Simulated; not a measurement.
# Fe_Al in AlN (F-43m), charge 0

One charge state (0) of a substitutional impurity in AlN (F-43m), run in a cell of 54 host atoms with 1 Al taken out and 1 Fe put in.

Program: an electronic-structure code. Level of theory: plane-wave PAW DFT, r2SCAN; relaxation and single points of a defect supercell. Results are calculated unless marked as measured.

## Step 1: The structure

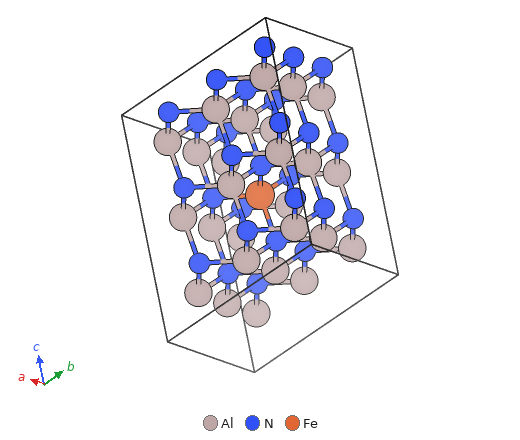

Start, viewed slightly off an axis; aluminium light grey, nitrogen blue, iron orange.

The cell holds 54 atoms: 26 Al, 27 N and 1 Fe. Cell: a = 9.269 Å, b = 9.269 Å, c = 9.269 Å, α = 60.0°, β = 60.0°, γ = 60.0°. It derives from AlN (space group F-43m). Nearest the centre at fractional (0.333, 0.667, 0.667): Fe35 at 0.00 Å, N34 at 1.89 Å, N30 at 1.89 Å, N18 at 1.89 Å, N36 at 1.89 Å, Al23 at 3.09 Å, Al31 at 3.09 Å, Al5 at 3.09 Å.

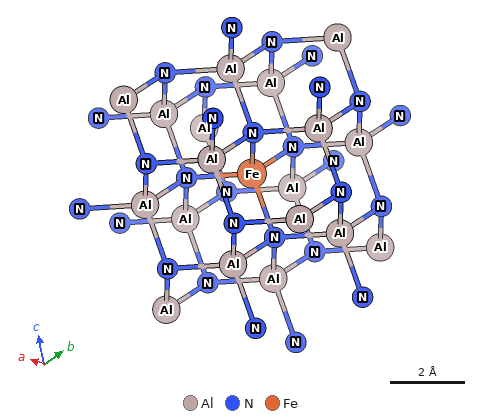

The atoms within 5 Å of the centre.

Structure file:

```xyz
54
Lattice="0.0000 6.5542 6.5542 6.5542 0.0000 6.5542 6.5542 6.5542 0.0000" Properties=species:S:1:pos:R:3 pbc="T T T"
Al    0.0000    0.0000    0.0000
N     1.0924    1.0924    1.0924
Al    2.1847    2.1847    0.0000
N     3.2771    3.2771    1.0924
Al    4.3695    4.3695    0.0000
N     5.4618    5.4618    1.0924
Al    2.1847    0.0000    2.1847
N     3.2771    1.0924    3.2771
Al    4.3695    2.1847    2.1847
N     5.4618    3.2771    3.2771
Al    6.5542    4.3695    2.1847
N     7.6466    5.4618    3.2771
Al    4.3695    0.0000    4.3695
N     5.4618    1.0924    5.4618
Al    6.5542    2.1847    4.3695
N     7.6466    3.2771    5.4618
Al    8.7389    4.3695    4.3695
N     9.8313    5.4618    5.4618
Al    0.0000    2.1847    2.1847
N     1.0924    3.2771    3.2771
Al    2.1847    4.3695    2.1847
N     3.2771    5.4618    3.2771
Al    4.3695    6.5542    2.1847
N     5.4618    7.6466    3.2771
Al    2.1847    2.1847    4.3695
N     3.2771    3.2771    5.4618
Al    4.3695    4.3695    4.3695
N     5.4618    5.4618    5.4618
Al    6.5542    6.5542    4.3695
N     7.6466    7.6466    5.4618
Al    4.3695    2.1847    6.5542
N     5.4618    3.2771    7.6466
Al    6.5542    4.3695    6.5542
N     7.6466    5.4618    7.6466
Fe    8.7389    6.5542    6.5542
N     9.8313    7.6466    7.6466
Al    0.0000    4.3695    4.3695
N     1.0924    5.4618    5.4618
Al    2.1847    6.5542    4.3695
N     3.2771    7.6466    5.4618
Al    4.3695    8.7389    4.3695
N     5.4618    9.8313    5.4618
Al    2.1847    4.3695    6.5542
N     3.2771    5.4618    7.6466
Al    4.3695    6.5542    6.5542
N     5.4618    7.6466    7.6466
Al    6.5542    8.7389    6.5542
N     7.6466    9.8313    7.6466
Al    4.3695    4.3695    8.7389
N     5.4618    5.4618    9.8313
Al    6.5542    6.5542    8.7389
N     7.6466    7.6466    9.8313
Al    8.7389    8.7389    8.7389
N     9.8313    9.8313    9.8313
```

Screening for the image-charge correction: ε∞ = 4.64, ε0 = 8.51, computed on the host (DFPT, PBEsol, on the r2SCAN cell), and a cell off the functional's own equilibrium shifts the ionic part.

The cell's shortest repeat is 9.3 Å.

Spin is on, and the cell's moment is fixed at 1 μB.

## Step 2: Relaxation, r2SCAN

Random displacements of about 0.05 Å break the site symmetry at the start, so that the relaxation can reach a distorted minimum if there is one. Forces are taken at one point at (¼, ¼, ¼). The electron count is odd, so at least one spin is unpaired; this run locks the moment at 1 μB.

q0_M1.relax/input.yaml

```yaml
crystal:
  lattice:
    - [0.0, 6.55418986, 6.55418986]
    - [6.55418986, 0.0, 6.55418986]
    - [6.55418986, 6.55418986, 0.0]
  atoms:
    - { symbol: Al, position: [0.0, 0.0, 0.0] }
    - { symbol: "N", position: [0.08333333, 0.08333333, 0.08333333] }
    - { symbol: Al, position: [0.0, 0.0, 0.33333333] }
    - { symbol: "N", position: [0.08333333, 0.08333333, 0.41666667] }
    - { symbol: Al, position: [0.0, 0.0, 0.66666667] }
    - { symbol: "N", position: [0.08333333, 0.08333333, 0.75] }
    - { symbol: Al, position: [0.0, 0.33333333, 0.0] }
    - { symbol: "N", position: [0.08333333, 0.41666667, 0.08333333] }
    - { symbol: Al, position: [0.0, 0.33333333, 0.33333333] }
    - { symbol: "N", position: [0.08333333, 0.41666667, 0.41666667] }
    - { symbol: Al, position: [0.0, 0.33333333, 0.66666667] }
    - { symbol: "N", position: [0.08333333, 0.41666667, 0.75] }
    - { symbol: Al, position: [0.0, 0.66666667, 0.0] }
    - { symbol: "N", position: [0.08333333, 0.75, 0.08333333] }
    - { symbol: Al, position: [0.0, 0.66666667, 0.33333333] }
    - { symbol: "N", position: [0.08333333, 0.75, 0.41666667] }
    - { symbol: Al, position: [0.0, 0.66666667, 0.66666667] }
    - { symbol: "N", position: [0.08333333, 0.75, 0.75] }
    - { symbol: Al, position: [0.33333333, 0.0, 0.0] }
    - { symbol: "N", position: [0.41666667, 0.08333333, 0.08333333] }
    - { symbol: Al, position: [0.33333333, 0.0, 0.33333333] }
    - { symbol: "N", position: [0.41666667, 0.08333333, 0.41666667] }
    - { symbol: Al, position: [0.33333333, 0.0, 0.66666667] }
    - { symbol: "N", position: [0.41666667, 0.08333333, 0.75] }
    - { symbol: Al, position: [0.33333333, 0.33333333, 0.0] }
    - { symbol: "N", position: [0.41666667, 0.41666667, 0.08333333] }
    - { symbol: Al, position: [0.33333333, 0.33333333, 0.33333333] }
    - { symbol: "N", position: [0.41666667, 0.41666667, 0.41666667] }
    - { symbol: Al, position: [0.33333333, 0.33333333, 0.66666667] }
    - { symbol: "N", position: [0.41666667, 0.41666667, 0.75] }
    - { symbol: Al, position: [0.33333333, 0.66666667, 0.0] }
    - { symbol: "N", position: [0.41666667, 0.75, 0.08333333] }
    - { symbol: Al, position: [0.33333333, 0.66666667, 0.33333333] }
    - { symbol: "N", position: [0.41666667, 0.75, 0.41666667] }
    - { symbol: Fe, position: [0.33333333, 0.66666667, 0.66666667], spin: 1.0 }
    - { symbol: "N", position: [0.41666667, 0.75, 0.75] }
    - { symbol: Al, position: [0.66666667, 0.0, 0.0] }
    - { symbol: "N", position: [0.75, 0.08333333, 0.08333333] }
    - { symbol: Al, position: [0.66666667, 0.0, 0.33333333] }
    - { symbol: "N", position: [0.75, 0.08333333, 0.41666667] }
    - { symbol: Al, position: [0.66666667, 0.0, 0.66666667] }
    - { symbol: "N", position: [0.75, 0.08333333, 0.75] }
    - { symbol: Al, position: [0.66666667, 0.33333333, 0.0] }
    - { symbol: "N", position: [0.75, 0.41666667, 0.08333333] }
    - { symbol: Al, position: [0.66666667, 0.33333333, 0.33333333] }
    - { symbol: "N", position: [0.75, 0.41666667, 0.41666667] }
    - { symbol: Al, position: [0.66666667, 0.33333333, 0.66666667] }
    - { symbol: "N", position: [0.75, 0.41666667, 0.75] }
    - { symbol: Al, position: [0.66666667, 0.66666667, 0.0] }
    - { symbol: "N", position: [0.75, 0.75, 0.08333333] }
    - { symbol: Al, position: [0.66666667, 0.66666667, 0.33333333] }
    - { symbol: "N", position: [0.75, 0.75, 0.41666667] }
    - { symbol: Al, position: [0.66666667, 0.66666667, 0.66666667] }
    - { symbol: "N", position: [0.75, 0.75, 0.75] }
  host:
    repeats: [3, 3, 3]
    atoms:
      - { symbol: Al, position: [0.0, 0.0, 0.0] }
      - { symbol: "N", position: [0.25, 0.25, 0.25] }
basis:
  ecutwfc: 500
  xc_grid: 2
hamiltonian:
  xc: r2scan
  pseudopotentials: { kind: paw, paw: { folder: soft_1 } }
kpoints:
  mp_grid: { grid: [1, 1, 1], shift: [0.25, 0.25, 0.25] }
magnetization:
  spin_polarized: true
  initial_magnetization: 1
  spin_locking: { lock_magnetization: hard }
scf:
  occupations: { method: fixed }
  max_iter: 100
output:
  forces: true
  charged_corrections:
    epsilon: 4.64
    static_epsilon: 8.51
    defect_position: [0.333333, 0.666667, 0.666667]
relax:
  f_tol: 0.02
  max_steps: 80
  random_displacement: { amplitude: 0.05, seed: 7958 }
checkpoint:
  write: "../q0_M1.relax.run"
  compress: false
  write_wavefunctions: true
  write_every: 100000
```

The run is started by

```console
$ dft run input.yaml --threads 4 --pin off --max-ram 7536MiB --backend cpu --events-out ev --progress --plain --runs-dir out
```

Numbers of over 12 decimals in the logs are rounded to 6 here.

The program printed:

```text
[... repeated set-up lines and file paths are left out, and long positions are rounded to six places ...]
Warning: This run holds its total moment fixed (magnetization.spin_locking.lock_magnetization: hard) and mixes its density by anderson or broyden (scf.mixing.algorithm, typed or taken by auto). [...]
Engine: dft, aarch64-unknown-linux-gnu
Pseudopotentials: kind: paw
Pseudopotential: Al, paw, valence charge 3, recommended cutoff 500 eV (meta_gga), soft_1/Al.paw
Pseudopotential: N, paw, valence charge 5, recommended cutoff 500 eV (meta_gga), soft_1/N.paw
Pseudopotential: Fe, paw, valence charge 16, recommended cutoff 500 eV (meta_gga), soft_1/Fe.paw
Functional definition: r2SCAN
  parameter k0 = 0.174
  parameter k1 = 0.065
  parameter a1 = 4.9479
  exchange = r2scan_x(k0 = k0, k1 = k1, a1 = a1)
  correlation = r2scan_c
Crystal: 54 atoms, lattice volume = 563.102 Å³
Basis set: ecut = 500 eV, 14331 PW (Γ), exchange–correlation on 144×144×144 points (8 copies of the dense FFT grid, shifted against one another)
Bands: 169, of which v1, the nominal top of the filled ones, is band 115 counted from 1 (114 counted from 0)
Symmetry: 1 space group operations
k-points: 1
Non-local potential: Al, projectors of the file, l = 0: 2, l = 1: 2, l = 2: 1
Non-local potential: N, projectors of the file, l = 0: 2, l = 1: 2, l = 2: 1
Non-local potential: Fe, projectors of the file, l = 0: 3, l = 1: 2, l = 2: 3, l = 3: 1
PAW form: soft (Blöchl's): semilocal exchange-correlation on the pseudo side does not see the compensation charge
PAW frozen core: Al, regenerated for the run's functional (the file was generated under x = pbe(κ = 0.804, μ = 0.219515), c = pbe(β = 0.066725))
PAW frozen core: N, regenerated for the run's functional (the file was generated under x = pbe(κ = 0.804, μ = 0.219515), c = pbe(β = 0.066725))
PAW frozen core: Fe, regenerated for the run's functional (the file was generated under x = pbe(κ = 0.804, μ = 0.219515), c = pbe(β = 0.066725))
PAW one-centre angular grid: Al, 302 points (default); XC on 160 Gauss nodes
PAW one-centre angular grid: N, 302 points (default); XC on 160 Gauss nodes
PAW one-centre angular grid: Fe, 590 points (default); XC on 160 Gauss nodes
Initial density: superposition of atomic densities (chi_scale 0.1, normalization cell, long waves kept (reshape's long-wave potential 0.25 eV rms))
Starting moments: Σ|m| = 1 μB on 1 of 54 sites
Initial wavefunctions: pseudopotential atomic-orbital guess
Functional: x = r2scan, c = r2scan; τ floored in thin density (d = 2e-4 eV/Å³)
SCF iter   1: F=—  HF=-29036.429127 eV  |F-HF|=—  |Δ(HF+E_count)|=         —  Δρ=8.38e-2 (↑7.89e-2 ↓8.38e-2)  dr2=1.83e2  dr2_τ=3.42e0  dr2_m=2.36e-1  M=1.000 μB ∫|m|=1.287 μB  β_m=1.20  ethr=3.10e-3  ⟨swp⟩=4.0  Hψ=1063  notcnv=0  defer=104
preconditioner: auto → Resta (q_TF=auto, 2.348 Å⁻¹)  ε∞=3.4  [insulator: Δε(μ)=0.124 eV  Ē_g=14.898 eV  n_scr=136 (ndim 8)  ℏωp=23.3 eV  f_vac=0.000  ε∞_Penn≈3.4]
spin=Collinear: Resta preconditioning applied to the charge; magnetization (m = ρ↑ − ρ↓) channel mixes plain (no charge-response kernel on spin).
SCF iter   2: F=—  HF=-29011.405831 eV  |F-HF|=—  |Δ(HF+E_count)|=    2.50e1  Δρ=5.49e-2 (↑5.30e-2 ↓5.49e-2)  dr2=6.84e1  dr2_τ=4.95e-1  dr2_m=1.23e-1  M=1.000 μB ∫|m|=1.253 μB  β_m=1.20  ethr=3.10e-3  ⟨swp⟩=4.0  Hψ=615  notcnv=0  defer=103  κ⁻¹=1.0e0(r=1)
SCF iter   3: F=—  HF=-29004.702906 eV  |F-HF|=—  |Δ(HF+E_count)|=    6.70e0  Δρ=2.84e-2 (↑2.84e-2 ↓2.72e-2)  dr2=1.96e1  dr2_τ=1.49e-1  dr2_m=3.82e-2  M=1.000 μB ∫|m|=1.320 μB  β_m=1.20  ethr=3.10e-3  ⟨swp⟩=3.0  Hψ=597  notcnv=0  defer=105  κ⁻¹=7.1e-2(r=2)
SCF iter   4: F=—  HF=-29003.706517 eV  |F-HF|=—  |Δ(HF+E_count)|=   9.96e-1  Δρ=1.59e-2 (↑1.53e-2 ↓1.59e-2)  dr2=3.06e0  dr2_τ=4.34e-2  dr2_m=2.71e-2  M=1.000 μB ∫|m|=1.390 μB  β_m=1.20  ethr=3.10e-3  ⟨swp⟩=2.0  Hψ=555  notcnv=0  defer=104  κ⁻¹=5.4e-3(r=3)
SCF iter   5: F=—  HF=-29004.210933 eV  |F-HF|=—  |Δ(HF+E_count)|=   5.04e-1  Δρ=9.65e-3 (↑9.44e-3 ↓9.65e-3)  dr2=1.07e0  dr2_τ=1.45e-2  dr2_m=6.61e-3  M=1.000 μB ∫|m|=1.398 μB  β_m=1.20  ethr=1.34e-3  ⟨swp⟩=2.0  Hψ=361  notcnv=0  defer=105  κ⁻¹=1.3e-3(r=4)
SCF iter   6: F=—  HF=-29004.385895 eV  |F-HF|=—  |Δ(HF+E_count)|=   1.75e-1  Δρ=2.35e-3 (↑2.35e-3 ↓2.25e-3)  dr2=9.89e-2  dr2_τ=9.35e-4  dr2_m=1.76e-3  M=1.000 μB ∫|m|=1.501 μB  β_m=1.20  ethr=4.66e-4  ⟨swp⟩=2.0  Hψ=406  notcnv=0  defer=105  κ⁻¹=2.1e-4(r=5)
SCF iter   7: F=—  HF=-29004.427457 eV  |F-HF|=—  |Δ(HF+E_count)|=   4.16e-2  Δρ=1.61e-3 (↑1.51e-3 ↓1.61e-3)  dr2=2.89e-2  dr2_τ=3.98e-4  dr2_m=1.14e-3  M=1.000 μB ∫|m|=1.542 μB  β_m=1.20  ethr=4.32e-5  ⟨swp⟩=2.0  Hψ=363  notcnv=0  defer=105  κ⁻¹=1.5e-5(r=6)
SCF iter   8: F=—  HF=-29004.482520 eV  |F-HF|=—  |Δ(HF+E_count)|=   5.51e-2  Δρ=1.27e-3 (↑1.01e-3 ↓1.27e-3)  dr2=6.67e-3  dr2_τ=1.62e-4  dr2_m=1.59e-3  M=1.000 μB ∫|m|=1.620 μB  β_m=1.20  ethr=1.26e-5  ⟨swp⟩=3.0  Hψ=479  notcnv=0  defer=105  κ⁻¹=2.6e-6(r=7)
SCF iter   9: F=—  HF=-29004.506952 eV  |F-HF|=—  |Δ(HF+E_count)|=   2.44e-2  Δρ=1.05e-3 (↑7.84e-4 ↓1.05e-3)  dr2=3.78e-3  dr2_τ=7.79e-5  dr2_m=4.70e-4  M=1.000 μB ∫|m|=1.678 μB  β_m=1.20  ethr=2.91e-6  ⟨swp⟩=2.5  Hψ=479  notcnv=0  defer=105  κ⁻¹=2.2e-6(r=8)
[...]
relax step   3: F+E_penalty+E_count = -29006.11929594 eV  Δ(F+E_penalty+E_count) = -4.171e-1 eV  max|allowed force component| = 1.717e-1 eV/Å  Δτ_max = 0.0510 Å  (8 SCF iters, dr2 threshold 5.61e-5 eV, accepted)
relax step   4: F+E_penalty+E_count = -29006.11683696 eV  Δ(F+E_penalty+E_count) = +2.459e-3 eV  max|allowed force component| = 2.992e-1 eV/Å  Δτ_max = 0.0487 Å  (12 SCF iters, dr2 threshold 1.84e-6 eV, rejected (line search))
relax step   5: F+E_penalty+E_count = -29006.12829575 eV  Δ(F+E_penalty+E_count) = -9.000e-3 eV  max|allowed force component| = 3.724e-2 eV/Å  Δτ_max = 0.0206 Å  (15 SCF iters, accepted)
relax step   6: F+E_penalty+E_count = -29006.12853884 eV  Δ(F+E_penalty+E_count) = -2.431e-4 eV  max|allowed force component| = 2.048e-2 eV/Å  Δτ_max = 0.0024 Å  (13 SCF iters, accepted)
[...]
relax step   7: F+E_penalty+E_count = -29006.12860343 eV  Δ(F+E_penalty+E_count) = -6.459e-5 eV  max|allowed force component| = 2.521e-3 eV/Å  Δτ_max = 0.0026 Å  (13 SCF iters, accepted)
NSCF: frozen V_eff on 1 k-points
the band table was solved once a step of the walk had ended and its energy, with any forces and stress, was formed, with the checks that follow a solve (1942 applications of the Hamiltonian). They found nothing against the state; [...]
iter 1 solved again at ethr=1.51e-12 eV; its pass at ethr=3.10e-3 eV (dr2=3.46e-9 eV) is discarded
SCF iter   1: F=—  HF=-29006.128603 eV  |F-HF|=—  |Δ(HF+E_count)|=         —  Δρ=1.36e-6 (↑6.95e-7 ↓1.36e-6)  dr2=3.49e-9  dr2_τ=1.34e-10  dr2_m=2.39e-9  M=1.000 μB ∫|m|=1.866 μB  β_m=1.20  ethr=1.51e-12  ⟨swp⟩=3.0  Hψ=1169  notcnv=0
SCF iter   2: F=-29006.128603 eV  HF=-29006.128603 eV  |F-HF|=7.75e-8  |Δ(HF+E_count)|=   3.52e-8  Δρ=1.24e-6 (↑6.49e-7 ↓1.24e-6)  dr2=2.53e-9  dr2_τ=1.06e-10  dr2_m=2.22e-9  M=1.000 μB ∫|m|=1.866 μB  ethr=1.51e-12  ⟨swp⟩=3.0  Hψ=803  notcnv=0
SCF 8 converged in 2 iterations: F = -29006.128603 eV  dr2 = 2.53e-9
NSCF: frozen V_eff on 1 k-points
the band table was solved once a step of the walk had ended and its energy, with any forces and stress, was formed, with the checks that follow a solve (1324 applications of the Hamiltonian). They found nothing against the state; [...]
SCF converged after 2 iterations
Stability not checked: this state was not tested for a lower state beside it, because the mixer in use, unlike msr1, does not test its closes by its own steps (another_mixer; see scf.mixing.algorithm and scf.lower_state_search)
Magnetization: 1.0000 μB (115.0000 up, 114.0000 down)
Absolute magnetization: 2.2319 μB (∫|ρ↑−ρ↓|, with the PAW one-centre terms)
Spin contamination: 1.1263 ħ² per cell (⟨S²⟩ above its minimum at these occupations)
Per-site moments (μB) at R_I (Å): [(-4.598604999517981e-6, 0.779867), (5.214161004886624e-7, 0.779659), (5.6809579401046073e-5, 0.779499), [... 51 left out ...]
Free energy (F): -29006.128603 eV
Harris-Foulkes:  -29006.128603 eV  (|F-HF|=7.75e-8)
Internal energy: -29006.128603 eV  (E = F + TS)
E sigma→0 (E₀):  -29006.128603 eV
Fermi energy:    8.410154 (↑ 8.410154, ↓ 8.125969) eV
--- Per-component energies (eV) ---
  E_band       = -56.888090
  E_kinetic    = 4564.443577
  E_local      = -9795.589599  (includes V_loc(G=0)·N_el)
  E_nonlocal   = 1461.079946
  E_hartree    = 3920.407938
  E_xc         = -2666.547641
  E_vxc        = -3301.722286  (∫ρ·V_xc dr)
  E_paw        = -17252.785821  (= ΣΔE_a)
  E_vpaw       = -1004.938194  (= ΣTr[D̂ρ^β])
  E_aug_tail   = -0.001311  (compensation charges beyond the density's cutoff)
  E_vtau       = 179.024613  (kinetic-family band-sum trace: ∫τ·v_τ [+ j·A + Jᵃ·Aᵃ] dr)
  E_ewald      = -9234.485158
  E_core_change = -2.650534  (= ΣΔE_core)
  E_smearing   = -0.000000  (= −TS)
  E_closure    = 0.000000  (closes the sum)
  Σ components = -29006.128603   (vs F -29006.128603, Δ=0.00e0)
--- Forces (eV/Å), atoms counted from 1 ---
  atom   1  Al    -0.00119061    -0.00036175    -0.00088504
  atom   2  N     -0.00062532     0.00042990    -0.00010759
  [... 2 atoms left out ...]
  atom   5  Al     0.00138625     0.00141956     0.00039148
  [... 7 atoms left out ...]
  atom  13  Al     0.00142751     0.00024308     0.00107063
  [... 4 atoms left out ...]
  atom  18  N      0.00133156     0.00128376    -0.00041698
  [... 4 atoms left out ...]
  atom  23  Al    -0.00097400     0.00030347    -0.00084379
  [... 6 atoms left out ...]
  atom  30  N      0.00273343     0.00069855     0.00187629
  atom  31  Al    -0.00077162    -0.00101848    -0.00061302
  [... 2 atoms left out ...]
  atom  34  N     -0.00148417    -0.00112040     0.00120381
  atom  35  Fe    -0.00110643    -0.00008456    -0.00139630
  atom  36  N      0.00068617    -0.00026075    -0.00065806
  [... 16 atoms left out ...]
  atom  53  Al     0.00018717    -0.00170000    -0.00088205
  [... 1 atom left out ...]
  max |Σ_I F_I| component: 1.13e-2 eV/Å
--- Band table (eV) ---
  k-point 0 ↑: bands = ["-82.1489", "-47.1227", "-47.1225", "-46.5431", [... 161 left out ...] "18.0448", "18.0896", "18.0899", "18.4093"]
  k-point 0 ↓: bands = ["-81.0204", "-45.8748", "-45.8747", "-45.7183", [... 161 left out ...] "18.0876", "18.0896", "18.0897", "18.4448"]
--- Relaxed structure (7 steps of the walk, 6 accepted, 0 SCFs on fresh bases) ---
  F+E_penalty+E_count = -29006.12860343 eV   max|allowed force component| = 2.521e-3 eV/Å
  atoms:
    - { symbol: Al, position: [-3.0740226300058086e-5, -0.000865, 0.000763] }
    - { symbol: N, position: [0.083383, 0.082755, 0.084376] }
    [... 2 atoms left out ...]
    - { symbol: Al, position: [0.000277, 0.000267, 0.666801] }
    [... 7 atoms left out ...]
    - { symbol: Al, position: [0.000274, 0.665169, 0.001909] }
    [... 4 atoms left out ...]
    - { symbol: N, position: [0.079155, 0.749969, 0.751566] }
    [... 4 atoms left out ...]
    - { symbol: Al, position: [0.333501, -0.000610, 0.667853] }
    [... 6 atoms left out ...]
    - { symbol: N, position: [0.417239, 0.411820, 0.751610] }
    - { symbol: Al, position: [0.333507, 0.666199, 0.001054] }
    [... 2 atoms left out ...]
    - { symbol: N, position: [0.417256, 0.749937, 0.413526] }
    - { symbol: Fe, position: [0.332680, 0.665364, 0.667036] }
    - { symbol: N, position: [0.419690, 0.752363, 0.754027] }
    [... 16 atoms left out ...]
    - { symbol: Al, position: [0.666712, 0.666203, 0.667849] }
    [... 1 atom left out ...]
```

Run time: 4.4 min. Hardware: 4 threads of Arm Neoverse V2, shared host; peak memory 1.9 GiB; 17 min of CPU time.

The steps of the relaxation:

```tsv
step	energy less that of the first step (eV)	largest force component (eV/Å)
1	0.0000	1.9125
2	-1.1197	0.9472
3	-1.5368	0.1717
4	-1.5343	0.2992
5	-1.5458	0.0372
6	-1.5460	0.0205
7	-1.5461	0.0025
```

Relaxation step 4 was tried and not accepted.

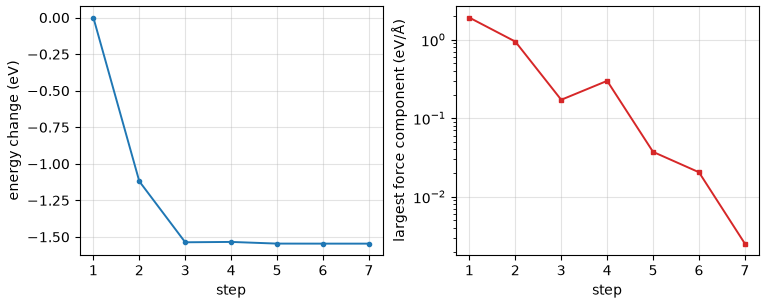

Energy and largest force along the relaxation.

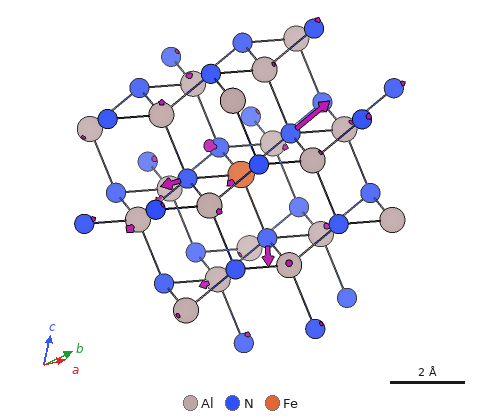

Displacements in the relaxation from the typed sites near the centre, exaggerated, the mean shift taken out; the longest in the cell stands for 0.07 Å.

The atoms that moved most (Å, from the sites as typed, ahead of the random displacement, the mean shift of all atoms taken out):

```tsv
atom	dx	dy	dz	length
N36	0.040	0.041	0.040	0.070
N30	-0.023	0.009	-0.023	0.033
N18	0.009	-0.023	-0.022	0.033
N34	-0.022	-0.022	0.009	0.033
Al29	-0.007	-0.013	-0.007	0.017
Al17	-0.013	-0.007	-0.007	0.017
Al33	-0.007	-0.007	-0.013	0.017
Fe35	-0.008	-0.007	-0.008	0.013
```

The largest force component ends at 0.0025 eV/Å, within the tolerance of 0.02 eV/Å. The energy fell by 1.55 eV, counted from the randomly displaced start.

Neighbours of Fe35 at the end:

```tsv
atom	distance (Å)
N34	1.919
N18	1.919
N30	1.919
N36	1.975
Al17	3.089
Al33	3.089
Al29	3.089
Al25	3.093
Al13	3.093
Al47	3.093
Al51	3.093
Al5	3.093
Al21	3.093
Al23	3.104
Al31	3.104
Al53	3.104
```

(Part 1 of 2 ends here.)

[Logs are printed without paths, hosts, clocks, repeated set-up lines and the standing remarks that a program may print on its own settings, such as how far it seeks lower states.]

[Hosts, paths, dates, database ids (printed as entryN), source tags and the programs' standing remarks are cut or masked in the printed files.]

[A defect's name tells the site on which it was built; relaxed atoms can leave that site.]

[For some hosts the program warned that the k-mesh of the response run may be too coarse for force constants and the static dielectric constant; such warnings are not shown here.]
